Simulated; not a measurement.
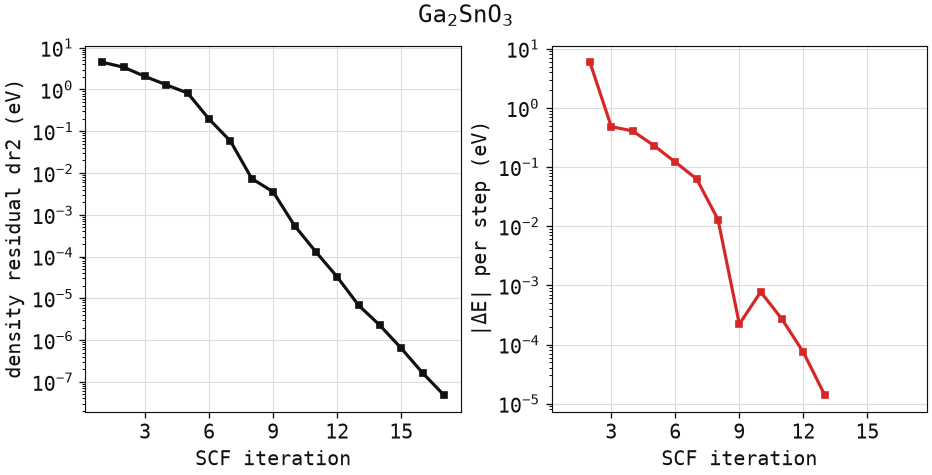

The plot shows the SCF iterations of a calculation: density residual dr2, step-to-step change of the Harris–Foulkes energy. Energy differences below 3 × 10⁻⁶ eV aren't drawn.

Ga₂SnO₃ (6 atoms in the cell), run with an electronic-structure code.

```
crystal:
  lattice:
    - [2.9503639296, 0.0, 0.0]
    - [0.0, 2.9503639296, 0.0]
    - [0.0, 0.0, 11.2797979384]
  atoms:
    - { symbol: Ga, position: [0.0, 0.0, 0.9228395889] }
    - { symbol: Ga, position: [0.5, 0.5, 0.663245676] }
    - { symbol: Sn, position: [0.5, 0.5, 0.1879554776] }
    - { symbol: O, position: [0.0, 0.0, 0.6271841658] }
    - { symbol: O, position: [0.0, 0.0, 0.2716305244] }
    - { symbol: O, position: [0.5, 0.5, 0.8271435274] }
basis:
  ecutwfc: 420
kpoints:
  mp_grid: { grid: [12, 12, 4] }
hamiltonian:
  xc: pbe
  hubbard: { sites: [{ species: Sn, l: p, u_eff: 40.0 }] }
scf:
  occupations: { method: gaussian, width: 0.1 }
  max_iter: 60
output:
  forces: true
  eigenvalues: true
  stress: true
```

Run as:
```bash
dft run input.yaml --threads 1 --pin off --max-ram 2560MiB --backend cpu --events-out ev --progress --plain --runs-dir out
```

### Was self-consistency reached?

It converged, after 17 iterations. The residual falls at every step.

### Read the residual at the first and at the last step drawn.

It starts near 4 and ends near 5 × 10⁻⁸ eV.

### Is anything amiss with this input?

The input holds a fault (an enormous or negative U). The SCF closed all the same, which doesn't make the results meaningful for the real system.

The run behind this (6 atoms in its input) needed 67 s of wall time on one thread of Arm Neoverse V1, with a peak memory of 0.62 GiB. The host was shared, and the program was a development build.
